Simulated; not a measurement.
**Molecular dynamics, with input and output: CH9NSi3 (part 1 of 2)**

- system: CH9NSi3, SMILES C[Si]N([SiH3])[SiH3]
- method: UKS r2SCAN-d4/6-31G*

The geometry comes from this level: PBE0-D4/def2-TZVP. Figures and captions count atoms from 1; the log counts them from 0 in places.

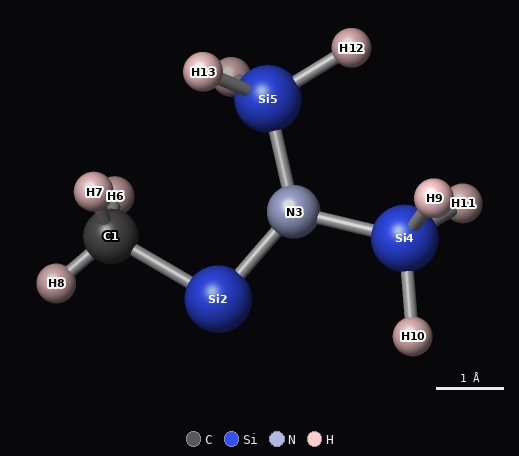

The structure as given in the input (ball-and-stick view, seen at a tilt; atoms are numbered from 1 in the order of the input).

Input
```yaml
crystal:
  periodic: [false, false, false]
  atoms:
    - {symbol: C, position_ang: [-0.223492, 2.346895, 0.396695]}
    - {symbol: Si, position_ang: [-1.361663, 1.017303, -0.349641]}
    - {symbol: N, position_ang: [-0.354567, -0.402932, -0.227049]}
    - {symbol: Si, position_ang: [-1.006619, -1.918813, -0.812488]}
    - {symbol: Si, position_ang: [1.264228, -0.449474, 0.434355]}
    - {symbol: H, position_ang: [0.706828, 2.456724, -0.173760]}
    - {symbol: H, position_ang: [0.054623, 2.118502, 1.432689]}
    - {symbol: H, position_ang: [-0.732814, 3.313304, 0.393031]}
    - {symbol: H, position_ang: [-1.052182, -2.919202, 0.286724]}
    - {symbol: H, position_ang: [-2.375127, -1.668393, -1.326246]}
    - {symbol: H, position_ang: [-0.148695, -2.464705, -1.897407]}
    - {symbol: H, position_ang: [1.753967, -1.851446, 0.342229]}
    - {symbol: H, position_ang: [1.276901, -0.035196, 1.860109]}
    - {symbol: H, position_ang: [2.185714, 0.428134, -0.330541]}
basis:
  gaussian: {orbitals: "6-31G*"}
magnetization: {spin_polarized: true, initial_magnetization: 0}
hamiltonian: {xc: {name: r2SCAN}, dispersion: d4}
md: {timestep: 1 fs, n_steps: 20, ensemble: nvt_nose_hoover, temperature: 300, initial_velocities: maxwell_boltzmann, seed: 468}
```

Run on 4 threads of Intel Xeon, 15 GiB of memory available, shared host.

Run as:
```bash
dft run in.yaml --threads 4 --pin off --events-out ev --progress --plain --max-ram 10444MiB
```

What the program printed
```
Functional definition: r2SCAN
  name "r2SCAN"
  cite "Furness, Kaplan, Ning, Perdew & Sun, J. Phys. Chem. Lett. 11, 8208 (2020) doi:10.1021/acs.jpclett.0c02405"
  cite "Furness, Kaplan, Ning, Perdew & Sun, J. Phys. Chem. Lett. 11, 9248 (2020) doi:10.1021/acs.jpclett.0c03077"
  parent r2scan
  parameter k0 = 0.174
  parameter k1 = 0.065
  parameter a1 = 4.9479
  exchange = r2scan_x(k0 = k0, k1 = k1, a1 = a1)
  correlation = r2scan_c
1361 factors; their error is unknown
mean field evaluation 1: about -26290.4732 eV, gradient 5.1e1 eV
mean field evaluation 2: about -26247.8769 eV, gradient 9.6e1 eV
mean field evaluation 4: about -26301.4667 eV, gradient 7.9e0 eV
mean field evaluation 8: about -26301.6645 eV, gradient 1.6e-1 eV
mean field evaluation 16: about -26301.6646 eV, gradient 1.9e-5 eV
mean field -26301.66462870 eV, -966.5683471961 hartree, gradient 1.9e-5 eV, S^2 0.000000; 1 other end points of the search recorded, 0 dependent functions left out
the calculation of the forces begins
reference -26301.66464268 eV, -966.5683477099 hartree; 32, 32 occupied and 73, 73 virtual orbitals, 1361 factors
md step     0: t =     0.00 fs  T =   300.0 K  F+E_penalty+E_count = -26301.76837102 eV  E_kin = 0.465336 eV  conserved = -26301.30303502 eV  (43 SCF iters)
these checks for a lower state are left out or cut short: starts, cluster_reference, orbital_swaps, neighbouring_geometries, increment
1361 factors; their error is unknown
mean field -26301.61871831 eV, -966.5666600203 hartree, gradient 1.5e-5 eV, S^2 0.000000; 0 other end points of the search recorded, 0 dependent functions left out
[... from here on the field's lines of each further geometry are left out, up to the last ...]
md step     1: t =     1.00 fs  T =   272.3 K  F+E_penalty+E_count = -26301.72246970 eV  E_kin = 0.422329 eV  conserved = -26301.30014203 eV  (37 SCF iters, 3 dispersion substeps)
md step     2: t =     2.00 fs  T =   213.7 K  F+E_penalty+E_count = -26301.62657065 eV  E_kin = 0.331487 eV  conserved = -26301.29509254 eV  (37 SCF iters, 3 dispersion substeps)
md step     3: t =     3.00 fs  T =   167.7 K  F+E_penalty+E_count = -26301.55388979 eV  E_kin = 0.260125 eV  conserved = -26301.29379726 eV  (37 SCF iters, 3 dispersion substeps)
md step     4: t =     4.00 fs  T =   148.7 K  F+E_penalty+E_count = -26301.52621752 eV  E_kin = 0.230597 eV  conserved = -26301.29569305 eV  (37 SCF iters, 3 dispersion substeps)
md step     5: t =     5.00 fs  T =   142.3 K  F+E_penalty+E_count = -26301.51746061 eV  E_kin = 0.220802 eV  conserved = -26301.29679149 eV  (37 SCF iters, 3 dispersion substeps)
md step     6: t =     6.00 fs  T =   137.0 K  F+E_penalty+E_count = -26301.50877816 eV  E_kin = 0.212551 eV  conserved = -26301.29644021 eV  (37 SCF iters, 3 dispersion substeps)
md step     7: t =     7.00 fs  T =   134.0 K  F+E_penalty+E_count = -26301.50336683 eV  E_kin = 0.207914 eV  conserved = -26301.29576647 eV  (37 SCF iters, 3 dispersion substeps)
md step     8: t =     8.00 fs  T =   139.3 K  F+E_penalty+E_count = -26301.51128678 eV  E_kin = 0.216048 eV  conserved = -26301.29567717 eV  (37 SCF iters, 3 dispersion substeps)
md step     9: t =     9.00 fs  T =   153.7 K  F+E_penalty+E_count = -26301.53440798 eV  E_kin = 0.238447 eV  conserved = -26301.29655849 eV  (37 SCF iters, 3 dispersion substeps)
md step    10: t =    10.00 fs  T =   170.0 K  F+E_penalty+E_count = -26301.56054027 eV  E_kin = 0.263643 eV  conserved = -26301.29769425 eV  (37 SCF iters, 3 dispersion substeps)
md step    11: t =    11.00 fs  T =   179.1 K  F+E_penalty+E_count = -26301.57438580 eV  E_kin = 0.277740 eV  conserved = -26301.29768264 eV  (37 SCF iters, 3 dispersion substeps)
md step    12: t =    12.00 fs  T =   182.5 K  F+E_penalty+E_count = -26301.57797152 eV  E_kin = 0.283121 eV  conserved = -26301.29615716 eV  (37 SCF iters, 3 dispersion substeps)
md step    13: t =    13.00 fs  T =   193.6 K  F+E_penalty+E_count = -26301.59398850 eV  E_kin = 0.300229 eV  conserved = -26301.29537141 eV  (35 SCF iters, 3 dispersion substeps)
md step    14: t =    14.00 fs  T =   216.3 K  F+E_penalty+E_count = -26301.63140792 eV  E_kin = 0.335509 eV  conserved = -26301.29786549 eV  (37 SCF iters, 3 dispersion substeps)
md step    15: t =    15.00 fs  T =   229.0 K  F+E_penalty+E_count = -26301.65338300 eV  E_kin = 0.355146 eV  conserved = -26301.30060907 eV  (36 SCF iters, 3 dispersion substeps)
md step    16: t =    16.00 fs  T =   207.8 K  F+E_penalty+E_count = -26301.61916688 eV  E_kin = 0.322258 eV  conserved = -26301.29969567 eV  (37 SCF iters, 3 dispersion substeps)
md step    17: t =    17.00 fs  T =   159.2 K  F+E_penalty+E_count = -26301.53994111 eV  E_kin = 0.246963 eV  conserved = -26301.29613153 eV  (37 SCF iters, 3 dispersion substeps)
md step    18: t =    18.00 fs  T =   115.4 K  F+E_penalty+E_count = -26301.46849354 eV  E_kin = 0.179021 eV  conserved = -26301.29292015 eV  (37 SCF iters, 3 dispersion substeps)
md step    19: t =    19.00 fs  T =   106.3 K  F+E_penalty+E_count = -26301.45372280 eV  E_kin = 0.164955 eV  conserved = -26301.29247550 eV  (37 SCF iters, 3 dispersion substeps)
the calculation of the forces begins
reference -26301.39922691 eV, -966.5585938604 hartree; 32, 32 occupied and 73, 73 virtual orbitals, 1361 factors
1361 factors; their error is unknown
mean field -26301.39921290 eV, -966.5585933454 hartree, gradient 2.3e-5 eV, S^2 0.000000; 2 other end points of the search recorded, 0 dependent functions left out
the calculation of the forces begins
reference -26301.39922691 eV, -966.5585938604 hartree; 32, 32 occupied and 73, 73 virtual orbitals, 1361 factors
md step    20: t =    20.00 fs  T =   135.8 K  F+E_penalty+E_count = -26301.50199041 eV  E_kin = 0.210566 eV  conserved = -26301.29543980 eV  (45 SCF iters, 3 dispersion substeps)
```

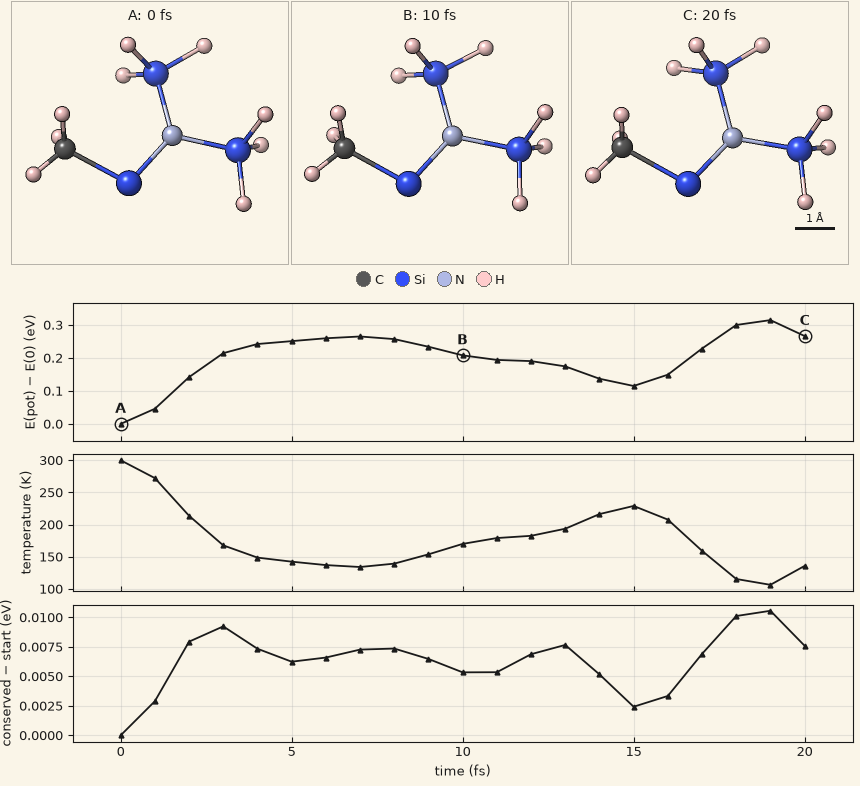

Frames of the molecular dynamics (ball-and-stick, seen at a tilt) above the curves, on which the letters mark them. The trajectory kept here has 21 frames over 20 fs. The temperature starts at 300 K, ranges from 106 to 300 K and averages 172 K over the second half. The potential energy ends 0.266 eV above its first value. The conserved quantity stays within 0.011 eV. After an unweighted best fit of the last frame on the first, the root-mean-square displacement is 0.15 Å, and H14 has moved furthest (0.32 Å).

```
Total energy: -26301.50200443 eV, -966.5623708643 hartree
Atom 0 at    -0.176680     2.402159     0.430292 Å, force    -0.925155    -0.669647    -1.880919 eV/Å
Atom 1 at    -1.384557     1.039869    -0.340293 Å, force     0.418191     0.129784     0.091664 eV/Å
Atom 2 at    -0.325747    -0.386965    -0.355161 Å, force     0.223322    -0.078358     0.425933 eV/Å
Atom 3 at    -1.007475    -1.965208    -0.798424 Å, force    -0.348168     0.269428    -0.373269 eV/Å
Atom 4 at     1.256463    -0.450720     0.451768 Å, force     1.171748     0.499507    -1.164796 eV/Å
Atom 5 at     0.717564     2.443763    -0.263566 Å, force    -0.625181     0.328579     1.096639 eV/Å
Atom 6 at     0.019464     2.139739     1.454907 Å, force     0.709177    -0.040923     0.655795 eV/Å
Atom 7 at    -0.781318     3.325076     0.423094 Å, force     0.516478     0.013159    -0.096578 eV/Å
Atom 8 at    -1.032258    -2.913807     0.336140 Å, force     0.124073    -0.044234     0.228874 eV/Å
Atom 9 at    -2.416175    -1.728837    -1.219812 Å, force     0.062043    -0.003450    -0.009429 eV/Å
Atom 10 at    -0.279418    -2.624430    -1.920961 Å, force     0.099647     0.117225     0.072001 eV/Å
Atom 11 at     1.900559    -1.791456     0.210519 Å, force    -0.280112     0.180785     0.036063 eV/Å
Atom 12 at     1.153879    -0.247706     1.891219 Å, force    -0.137465     0.082323     0.577263 eV/Å
Atom 13 at     2.306721     0.593648    -0.082317 Å, force    -1.008599    -0.784178     0.340758 eV/Å
Dipole moment:     0.173742     0.004210     0.131764 e Å
```

Trajectory as extended XYZ (Å, eV, eV/Å), 21 frames, from step=0 to step=20
```
14
Properties=species:S:1:pos:R:3:forces:R:3 step=0 time_fs=0.0 energy=-26301.76837 temperature=300.0
C    -0.2235    2.3469    0.3967    0.0081  -0.0304  -0.0028
Si   -1.3617    1.0173   -0.3496   -0.4186   0.1996  -0.1315
N    -0.3546   -0.4029   -0.2270    0.0211   0.0299   0.0131
Si   -1.0066   -1.9188   -0.8125   -0.1529  -0.2506  -0.1141
Si    1.2642   -0.4495    0.4344    0.2849  -0.0567   0.1103
H     0.7068    2.4567   -0.1738    0.1300   0.0577  -0.0481
H     0.0546    2.1185    1.4327    0.0537   0.0180   0.1389
H    -0.7328    3.3133    0.3930   -0.0341   0.1382   0.0151
H    -1.0522   -2.9192    0.2867   -0.0079  -0.0523   0.0248
H    -2.3751   -1.6684   -1.3262   -0.0232  -0.0344  -0.0172
H    -0.1487   -2.4647   -1.8974    0.0184  -0.0385  -0.0397
H     1.7540   -1.8514    0.3422    0.0439  -0.0191   0.0120
H     1.2769   -0.0352    1.8601    0.0258   0.0138   0.0502
H     2.1857    0.4281   -0.3305    0.0509   0.0248  -0.0111
14
Properties=species:S:1:pos:R:3:forces:R:3 step=1 time_fs=1.0 energy=-26301.72247 temperature=272.3
C    -0.2240    2.3466    0.3953   -0.2650  -0.2905   0.9282
Si   -1.3636    1.0188   -0.3492   -0.2975   0.1127  -0.1064
N    -0.3499   -0.4029   -0.2326   -0.1195   0.0624  -0.0314
Si   -1.0064   -1.9220   -0.8114   -0.1141  -0.0632  -0.2105
Si    1.2633   -0.4499    0.4354    0.5788   0.1506  -0.5273
H     0.6945    2.4783   -0.1365    0.9505   0.0306  -0.7045
H     0.0869    2.1289    1.4412   -0.2681   0.0826  -0.2552
H    -0.7126    3.3142    0.3832   -0.3002   0.3595   0.1183
H    -1.0467   -2.9133    0.2866   -0.0289  -0.1456   0.1151
H    -2.3738   -1.6518   -1.3189   -0.0292  -0.0790  -0.0188
H    -0.1538   -2.4722   -1.8999    0.0007  -0.0349  -0.0266
H     1.7376   -1.8613    0.3423    0.0960   0.0774  -0.0136
H     1.2555   -0.0544    1.8456    0.0656   0.1337   0.4225
H     2.1938    0.4713   -0.3376   -0.2690  -0.3964   0.3103
14
Properties=species:S:1:pos:R:3:forces:R:3 step=2 time_fs=2.0 energy=-26301.62657 temperature=213.7
C    -0.2247    2.3461    0.3947   -0.3466  -0.3675   1.5224
Si   -1.3656    1.0204   -0.3487   -0.1736   0.0302  -0.0874
N    -0.3452   -0.4028   -0.2382   -0.2553   0.0919  -0.0755
Si   -1.0062   -1.9252   -0.8103   -0.0797   0.1011  -0.2904
Si    1.2627   -0.4503    0.4363    0.7769   0.2992  -1.0167
H     0.6913    2.5001   -0.1059    1.4530  -0.0090  -1.1335
H     0.1165    2.1401    1.4473   -0.5503   0.1077  -0.5208
H    -0.6952    3.3185    0.3745   -0.4834   0.4469   0.2065
H    -1.0414   -2.9089    0.2877   -0.0475  -0.2167   0.1832
H    -2.3727   -1.6359   -1.3118   -0.0292  -0.1232  -0.0181
H    -0.1590   -2.4800   -1.9027   -0.0197  -0.0282  -0.0086
H     1.7222   -1.8704    0.3422    0.1459   0.1629  -0.0354
H     1.2346   -0.0724    1.8352    0.0967   0.2304   0.7322
H     2.1993    0.5106   -0.3417   -0.4872  -0.7256   0.5420
14
Properties=species:S:1:pos:R:3:forces:R:3 step=3 time_fs=3.0 energy=-26301.55389 temperature=167.7
C    -0.2257    2.3452    0.3953    0.0223  -0.1295   1.5704
Si   -1.3676    1.0220   -0.3483   -0.0534  -0.0469  -0.0763
N    -0.3408   -0.4027   -0.2438   -0.3821   0.1172  -0.1174
Si   -1.0061   -1.9284   -0.8094   -0.0525   0.2272  -0.3338
Si    1.2622   -0.4506    0.4369    0.8716   0.4050  -1.2663
H     0.7019    2.5219   -0.0862    1.2955  -0.1263  -1.1735
H     0.1409    2.1524    1.4484   -0.7455   0.0863  -0.5986
H    -0.6825    3.3271    0.3678   -0.5449   0.3423   0.2702
H    -1.0366   -2.9065    0.2905   -0.0628  -0.2511   0.2129
H    -2.3719   -1.6212   -1.3048   -0.0250  -0.1658  -0.0158
H    -0.1643   -2.4881   -1.9056   -0.0394  -0.0201   0.0109
H     1.7082   -1.8780    0.3418    0.1941   0.2278  -0.0533
H     1.2148   -0.0882    1.8317    0.1221   0.2807   0.8914
H     2.2002    0.5430   -0.3406   -0.6002  -0.9469   0.6792
14
Properties=species:S:1:pos:R:3:forces:R:3 step=4 time_fs=4.0 energy=-26301.52622 temperature=148.7
C    -0.2267    2.3443    0.3972    0.7270   0.3895   1.1536
Si   -1.3697    1.0235   -0.3480    0.0589  -0.1169  -0.0709
N    -0.3366   -0.4025   -0.2495   -0.4965   0.1379  -0.1553
Si   -1.0060   -1.9315   -0.8086   -0.0339   0.3076  -0.3284
Si    1.2621   -0.4507    0.4370    0.8653   0.4846  -1.2328
H     0.7250    2.5425   -0.0777    0.5796  -0.3247  -0.9090
H     0.1582    2.1655    1.4437   -0.8282   0.0243  -0.4832
H    -0.6750    3.3390    0.3637   -0.4947   0.0765   0.3046
H    -1.0324   -2.9065    0.2953   -0.0742  -0.2415   0.1961
H    -2.3714   -1.6080   -1.2980   -0.0191  -0.2052  -0.0130
H    -0.1700   -2.4964   -1.9083   -0.0552  -0.0122   0.0286
H     1.6960   -1.8834    0.3409    0.2408   0.2661  -0.0675
H     1.1960   -0.1012    1.8368    0.1478   0.2740   0.8485
H     2.1953    0.5663   -0.3330   -0.6176  -1.0600   0.7286
14
Properties=species:S:1:pos:R:3:forces:R:3 step=5 time_fs=5.0 energy=-26301.51746 temperature=142.3
C    -0.2270    2.3437    0.4000    1.3952   1.0017   0.5006
Si   -1.3718    1.0250   -0.3476    0.1626  -0.1759  -0.0659
N    -0.3327   -0.4022   -0.2553   -0.5954   0.1532  -0.1877
Si   -1.0059   -1.9345   -0.8079   -0.0242   0.3440  -0.2739
Si    1.2623   -0.4507    0.4367    0.7589   0.5322  -0.9381
H     0.7536    2.5599   -0.0779   -0.2807  -0.5321  -0.5525
H     0.1675    2.1788    1.4345   -0.7925  -0.0669  -0.1951
H    -0.6722    3.3516    0.3625   -0.3803  -0.2495   0.3095
H    -1.0290   -2.9088    0.3020   -0.0814  -0.1910   0.1358
H    -2.3710   -1.5969   -1.2912   -0.0145  -0.2399  -0.0111
H    -0.1762   -2.5048   -1.9108   -0.0648  -0.0059   0.0418
H     1.6861   -1.8862    0.3394    0.2853   0.2752  -0.0785
H     1.1787   -0.1117    1.8500    0.1782   0.2186   0.6190
H     2.1845    0.5794   -0.3184   -0.5463  -1.0637   0.6960
14
Properties=species:S:1:pos:R:3:forces:R:3 step=6 time_fs=6.0 energy=-26301.50878 temperature=137.0
C    -0.2263    2.3439    0.4032    1.7758   1.5070  -0.2041
Si   -1.3738    1.0265   -0.3473    0.2585  -0.2205  -0.0560
N    -0.3293   -0.4018   -0.2612   -0.6760   0.1630  -0.2131
Si   -1.0058   -1.9373   -0.8073   -0.0226   0.3466  -0.1808
Si    1.2627   -0.4505    0.4361    0.5501   0.5188  -0.4555
H     0.7796    2.5723   -0.0835   -0.9632  -0.6792  -0.2477
H     0.1693    2.1915    1.4233   -0.6552  -0.1729   0.2170
H    -0.6730    3.3618    0.3643   -0.2565  -0.5230   0.2874
H    -1.0263   -2.9129    0.3100   -0.0845  -0.1111   0.0449
H    -2.3708   -1.5880   -1.2846   -0.0136  -0.2685  -0.0108
H    -0.1831   -2.5132   -1.9129   -0.0666  -0.0022   0.0482
H     1.6790   -1.8864    0.3370    0.3268   0.2560  -0.0869
H     1.1631   -0.1201    1.8691    0.2130   0.1356   0.2752
H     2.1684    0.5824   -0.2972   -0.3859  -0.9495   0.5819
```

Timing: the run behind this (14 atoms in its input) took 57 s of wall time on 4 threads of Intel Xeon Platinum 8488C. The machine was shared, so the time is rough. The program was a development build.
